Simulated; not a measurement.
**CH3ClFMoNO: a spread of methods and bases**

How do the results and run time of CH3ClFMoNO respond when the settings are drawn wide?

The runs use an electronic-structure code, Gaussian basis; the settings change from run to run.

## (1) The relaxed structure

An earlier PBE0-D4 in a triple-zeta def2 set relaxation fixed the geometry. Mo takes a core potential in def2 sets; no spin-orbit term is included.

SMILES `C[N]=[Mo](=[O])([F])[Cl]`, 9 atoms, charge 0, spin multiplicity 1.

Atoms are counted from 1 here; the program's logs count them from 0.

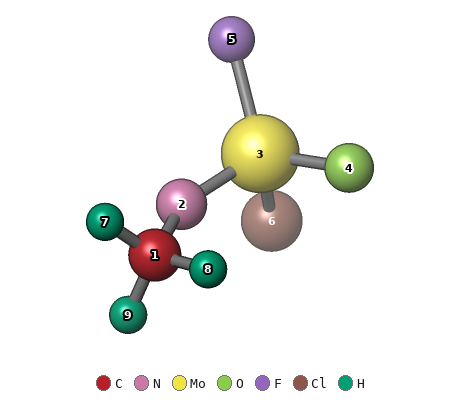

The structure; carbon red, nitrogen pink, molybdenum yellow, oxygen green, fluorine purple, chlorine brown, hydrogen teal; atoms are numbered from 1 in the order of the file.

Coordinates:

```
C     0.0581   -1.1457    1.0670
N     0.2690    0.0662    0.3615
Mo    0.0477    1.0356   -1.0312
O    -0.7771    0.0809   -2.1227
F     1.7232    1.5143   -1.6685
Cl   -1.2467    2.7905   -0.4142
H     1.0200   -1.5729    1.3655
H    -0.4851   -1.8718    0.4516
H    -0.5205   -0.9436    1.9739
```

## (2) HSE06/def2-TZVP

Set apart from the defaults: a point charge of -1.00 e beside it, the search for lower states set to light.

in.yaml

```yaml
crystal:
  periodic: [false, false, false]
  atoms:
    - {symbol: C, position_ang: [0.058066, -1.145655, 1.066968]}
    - {symbol: N, position_ang: [0.268952, 0.066185, 0.361527]}
    - {symbol: Mo, position_ang: [0.047722, 1.035639, -1.031197]}
    - {symbol: O, position_ang: [-0.777082, 0.080911, -2.122732]}
    - {symbol: F, position_ang: [1.723198, 1.514346, -1.668539]}
    - {symbol: Cl, position_ang: [-1.246703, 2.790464, -0.414213]}
    - {symbol: H, position_ang: [1.020037, -1.572850, 1.365508]}
    - {symbol: H, position_ang: [-0.485133, -1.871779, 0.451568]}
    - {symbol: H, position_ang: [-0.520455, -0.943562, 1.973910]}
basis:
  gaussian: {orbitals: def2-TZVP, point_charges: [{charge: -1.00, position_ang: [4.694, 0.699, 0.239]}]}
hamiltonian: {xc: {name: HSE06}}
scf: {lower_state_search: light}
output: {forces: true}
```

Started as:

```console
$ dft run in.yaml --threads 4 --pin off --events-out ev --progress --plain --max-ram 11315MiB
```

The program printed:

```text
Functional definition: HSE06
  name "HSE06"
  cite "Heyd, Scuseria & Ernzerhof, J. Chem. Phys. 118, 8207 (2003) doi:10.1063/1.1564060"
  cite "Krukau, Vydrov, Izmaylov & Scuseria, J. Chem. Phys. 125, 224106 (2006) doi:10.1063/1.2404663"
  cite "Heyd & Scuseria, J. Chem. Phys. 120, 7274 (2004) doi:10.1063/1.1668634"
  cite "Ernzerhof & Perdew, J. Chem. Phys. 109, 3313 (1998) doi:10.1063/1.476928"
  cite "Perdew, Burke & Ernzerhof, Phys. Rev. Lett. 77, 3865 (1996) doi:10.1103/PhysRevLett.77.3865"
  parent pbe
  parameter a = 0.25
  parameter omega = 0.11/bohr
  # The whole range is PBE's own exchange, as in plane waves. The composition of these papers is wPBEh.
  exchange = pbe_x - a*pbe_x_sr(omega) + a*exact_x_sr(omega)
  correlation = pbe_c
1420 factors; their error is unknown
100 factors; integrals over basis functions are off by at most 1.3e-6 eV
mean field evaluation 1: about -21694.1864 eV, gradient 1.0e2 eV
mean field evaluation 2: about -21447.9494 eV, gradient 3.5e2 eV
mean field evaluation 4: about -21707.1328 eV, gradient 6.1e1 eV
mean field evaluation 8: about -21713.7673 eV, gradient 1.3e0 eV
mean field evaluation 16: about -21713.8940 eV, gradient 2.9e-3 eV
mean field -21713.89399164 eV, -797.9708859870 hartree, gradient 2.6e-5 eV, S^2 0.000000; 0 other end points of the search recorded, 0 dependent functions left out
the calculation of the forces begins
reference -21713.89404991 eV, -797.9708881283 hartree; 32, 32 occupied and 187, 187 virtual orbitals, 1420 factors
Total energy: -21713.89404991 eV, -797.9708881283 hartree
Atom 0 at     0.058066    -1.145655     1.066968 Å, force     0.140059     0.053623    -0.013549 eV/Å
Atom 1 at     0.268952     0.066185     0.361527 Å, force    -0.254336    -0.021585    -0.054193 eV/Å
Atom 2 at     0.047722     1.035639    -1.031197 Å, force     1.377105     0.034647     0.232328 eV/Å
Atom 3 at    -0.777082     0.080911    -2.122732 Å, force    -0.274953    -0.208734    -0.304316 eV/Å
Atom 4 at     1.723198     1.514346    -1.668539 Å, force    -0.722185    -0.086000     0.043264 eV/Å
Atom 5 at    -1.246703     2.790464    -0.414213 Å, force    -0.226907     0.239205     0.060462 eV/Å
Atom 6 at     1.020037    -1.572850     1.365508 Å, force     0.049325     0.056030    -0.027931 eV/Å
Atom 7 at    -0.485133    -1.871779     0.451568 Å, force    -0.024493    -0.014148    -0.026464 eV/Å
Atom 8 at    -0.520455    -0.943562     1.973910 Å, force    -0.014963     0.015648     0.020112 eV/Å
Dipole moment:     0.344095    -0.433152     0.515447 e Å
```

It took 2.7 s on 4 threads of Intel Xeon 6975P-C, shared host; peak memory 0.68 GiB.

Largest force 1.397 eV/Å, dipole 3.63 D.

## (3) PBE0-DH/def2-TZVP

Set apart from the defaults: unrestricted orbitals, relativity set to scalar.

Changes to in.yaml since step 2:

```diff
@@ -13,5 +13,4 @@
 basis:
-  gaussian: {orbitals: def2-TZVP, point_charges: [{charge: -1.00, position_ang: [4.694, 0.699, 0.239]}]}
-hamiltonian: {xc: {name: HSE06}}
-scf: {lower_state_search: light}
-output: {forces: true}
+  gaussian: {orbitals: def2-TZVP}
+magnetization: {spin_polarized: true, initial_magnetization: 0}
+hamiltonian: {xc: {name: PBE0-DH}, pseudopotentials: {relativity: scalar}}
```

Same command.

The program printed:

```text
Functional definition: PBE0-DH
  name "PBE0-DH"
  cite "Brémond & Adamo, J. Chem. Phys. 135, 024106 (2011) doi:10.1063/1.3604569"
  cite "Perdew, Burke & Ernzerhof, Phys. Rev. Lett. 77, 3865 (1996) doi:10.1103/PhysRevLett.77.3865"
  parameter a = 1/2
  parameter c = 1/8
  exchange = (1 - a)*pbe_x + a*exact_x
  correlation = (1 - c)*pbe_c + c*(mp2_os + mp2_ss)
1528 factors; integrals over basis functions are off by at most 1.1e-3 eV
mean field evaluation 1: about -21729.0727 eV, gradient 6.5e1 eV
mean field evaluation 2: about -21729.2443 eV, gradient 6.5e1 eV
mean field evaluation 4: about -21743.0962 eV, gradient 2.1e1 eV
mean field evaluation 8: about -21744.5036 eV, gradient 4.5e-1 eV
mean field evaluation 16: about -21744.5178 eV, gradient 3.8e-3 eV
mean field evaluation 32: about -21743.0740 eV, gradient 7.5e0 eV
mean field -21744.51781958 eV, -799.0962909062 hartree, gradient 3.6e-6 eV, S^2 0.000000; 4 other end points of the search recorded, 0 dependent functions left out
9 core orbitals not correlated: weight in the atoms' cores, before any rotation towards them, 1.000 or more for the frozen orbitals, at most 0.000 for the correlated occupied ones
reference -21744.51784607 eV, -799.0962918794 hartree; 23, 23 occupied and 187, 187 virtual orbitals, 1528 factors
second order -55.00208945 eV of doubles, -0.00000000 eV of singles
Total energy: -21751.39310725 eV, -799.3489530676 hartree
Relativity: scalar
```

Wall time 10 s (4 threads of Intel Xeon 6975P-C, shared host); peak memory 0.88 GiB.

⟨S²⟩ 0.000.

## (4) r2SCAN50/def2-mTZVP

Options: charge +1, multiplicity 2, restricted open-shell orbitals, finite nuclei, high accuracy.

Changes to in.yaml since step 3:

```diff
@@ -13,4 +13,7 @@
 basis:
-  gaussian: {orbitals: def2-TZVP}
-magnetization: {spin_polarized: true, initial_magnetization: 0}
-hamiltonian: {xc: {name: PBE0-DH}, pseudopotentials: {relativity: scalar}}
+  gaussian: {orbitals: def2-mTZVP, nuclear_model: gaussian}
+total_charge: 1
+magnetization: {spin_polarized: false, initial_magnetization: 1}
+hamiltonian: {xc: {name: r2SCAN50}}
+accuracy: high
+output: {forces: true}
```

Launched as before.

The program printed:

```text
Functional definition: r2SCAN50
  name "r2SCAN50"
  cite "Bursch, Neugebauer, Ehlert & Grimme, J. Chem. Phys. 156, 134105 (2022) doi:10.1063/5.0086040"
  cite "Furness, Kaplan, Ning, Perdew & Sun, J. Phys. Chem. Lett. 11, 8208 (2020) doi:10.1021/acs.jpclett.0c02405"
  cite "Furness, Kaplan, Ning, Perdew & Sun, J. Phys. Chem. Lett. 11, 9248 (2020) doi:10.1021/acs.jpclett.0c03077"
  parent r2scan
  parameter a = 0.5
  parameter k0 = 0.174
  parameter k1 = 0.065
  parameter a1 = 4.9479
  exchange = (1 - a)*r2scan_x(k0 = k0, k1 = k1, a1 = a1) + a*exact_x
  correlation = r2scan_c
2872 factors; integrals over basis functions are off by at most 1.2e-8 eV
mean field evaluation 1: about -21683.8307 eV, gradient 1.1e2 eV
mean field evaluation 2: about -21683.9138 eV, gradient 1.1e2 eV
mean field evaluation 4: about -21696.4151 eV, gradient 6.2e1 eV
mean field evaluation 8: about -21704.9098 eV, gradient 7.8e0 eV
mean field evaluation 16: about -21705.2025 eV, gradient 3.2e-1 eV
mean field evaluation 32: about -21705.2078 eV, gradient 5.9e-4 eV
mean field evaluation 64: about -21704.8487 eV, gradient 4.4e0 eV
mean field evaluation 96: about -21679.3568 eV, gradient 6.4e1 eV
mean field -21705.20782205 eV, -797.6516751422 hartree, gradient 3.4e-8 eV, S^2 0.750000; 4 other end points of the search recorded, 0 dependent functions left out
the calculation of the forces begins
reference -21705.20782454 eV, -797.6516752335 hartree; 32, 31 occupied and 113, 114 virtual orbitals, 2872 factors
Total energy: -21705.20782454 eV, -797.6516752335 hartree
Atom 0 at     0.058066    -1.145655     1.066968 Å, force     0.756853     0.606142     1.092789 eV/Å
Atom 1 at     0.268952     0.066185     0.361527 Å, force    -0.358197    -4.086573     2.817130 eV/Å
Atom 2 at     0.047722     1.035639    -1.031197 Å, force    -0.882841     3.478592    -5.461237 eV/Å
Atom 3 at    -0.777082     0.080911    -2.122732 Å, force     1.313249     1.071534     2.049310 eV/Å
Atom 4 at     1.723198     1.514346    -1.668539 Å, force    -1.404636    -0.406420     0.618293 eV/Å
Atom 5 at    -1.246703     2.790464    -0.414213 Å, force     0.822577    -1.071010    -0.307737 eV/Å
Atom 6 at     1.020037    -1.572850     1.365508 Å, force    -0.226005     0.075997    -0.269137 eV/Å
Atom 7 at    -0.485133    -1.871779     0.451568 Å, force     0.024626     0.358211    -0.202939 eV/Å
Atom 8 at    -0.520455    -0.943562     1.973910 Å, force    -0.045626    -0.026473    -0.336471 eV/Å
Dipole moment:    -0.090714    -0.863590     0.907844 e Å
```

Wall time 29 s (4 threads of Intel Xeon 6975P-C, shared host); peak memory 1.3 GiB.

Largest force 6.535 eV/Å.

## (5) B3LYP/def2-mTZVP

Set apart from the defaults: charge +1, multiplicity 2, D3(BJ) with three-body dispersion.

Changes to in.yaml since step 4:

```diff
@@ -13,7 +13,6 @@
 basis:
-  gaussian: {orbitals: def2-mTZVP, nuclear_model: gaussian}
+  gaussian: {orbitals: def2-mTZVP}
 total_charge: 1
-magnetization: {spin_polarized: false, initial_magnetization: 1}
-hamiltonian: {xc: {name: r2SCAN50}}
-accuracy: high
+magnetization: {spin_polarized: true, initial_magnetization: 1}
+hamiltonian: {xc: {name: B3LYP}, dispersion: d3bjatm}
 output: {forces: true}
```

Same command.

The program printed:

```text
Functional definition: B3LYP
  name "B3LYP"
  cite "Stephens, Devlin, Chabalowski & Frisch, J. Phys. Chem. 98, 11623 (1994) doi:10.1021/j100096a001"
  cite "Becke, Phys. Rev. A 38, 3098 (1988) doi:10.1103/PhysRevA.38.3098"
  cite "Lee, Yang & Parr, Phys. Rev. B 37, 785 (1988) doi:10.1103/PhysRevB.37.785"
  cite "Vosko, Wilk & Nusair, Can. J. Phys. 58, 1200 (1980) doi:10.1139/p80-159"
  parameter a0 = 0.2
  parameter ax = 0.72
  parameter ac = 0.81
  exchange = (1 - a0 - ax)*slater_x + ax*b88_x + a0*exact_x
  correlation = (1 - ac)*vwn_rpa_c + ac*lyp_c
1360 factors; integrals over basis functions are off by at most 9.5e-4 eV
mean field evaluation 1: about -21680.6050 eV, gradient 9.6e1 eV
mean field evaluation 2: about -21352.1424 eV, gradient 2.6e2 eV
mean field evaluation 4: about -21700.8384 eV, gradient 6.3e1 eV
mean field evaluation 8: about -21716.2622 eV, gradient 6.7e0 eV
mean field evaluation 16: about -21716.5328 eV, gradient 1.1e-1 eV
mean field evaluation 32: about -21716.5337 eV, gradient 1.0e-4 eV
mean field -21716.53365069 eV, -798.0678916677 hartree, gradient 1.5e-5 eV, S^2 0.770432; 2 other end points of the search recorded, 0 dependent functions left out
the calculation of the forces begins
reference -21716.53394421 eV, -798.0679024541 hartree; 32, 31 occupied and 113, 114 virtual orbitals, 1360 factors
Total energy: -21716.98837692 eV, -798.0846025485 hartree
Atom 0 at     0.058066    -1.145655     1.066968 Å, force     0.910875     0.655444     0.947238 eV/Å
Atom 1 at     0.268952     0.066185     0.361527 Å, force    -0.198019    -3.896644     2.967447 eV/Å
Atom 2 at     0.047722     1.035639    -1.031197 Å, force     0.019581     4.343265    -3.469980 eV/Å
Atom 3 at    -0.777082     0.080911    -2.122732 Å, force    -0.195057    -0.679154    -0.077368 eV/Å
Atom 4 at     1.723198     1.514346    -1.668539 Å, force    -0.299371    -0.101185     0.148598 eV/Å
Atom 5 at    -1.246703     2.790464    -0.414213 Å, force     0.247103    -0.298209    -0.035795 eV/Å
Atom 6 at     1.020037    -1.572850     1.365508 Å, force    -0.002565    -0.063667    -0.150891 eV/Å
Atom 7 at    -0.485133    -1.871779     0.451568 Å, force    -0.210611     0.062574    -0.278466 eV/Å
Atom 8 at    -0.520455    -0.943562     1.973910 Å, force    -0.271934    -0.022425    -0.050784 eV/Å
Dipole moment:    -0.144115    -0.780202     0.871204 e Å
```

Run time: 4.6 s. Hardware: 4 threads of Intel Xeon 6975P-C, shared host; peak memory 0.56 GiB.

Largest force 5.559 eV/Å, ⟨S²⟩ 0.770.

[end of part 1 of 2]
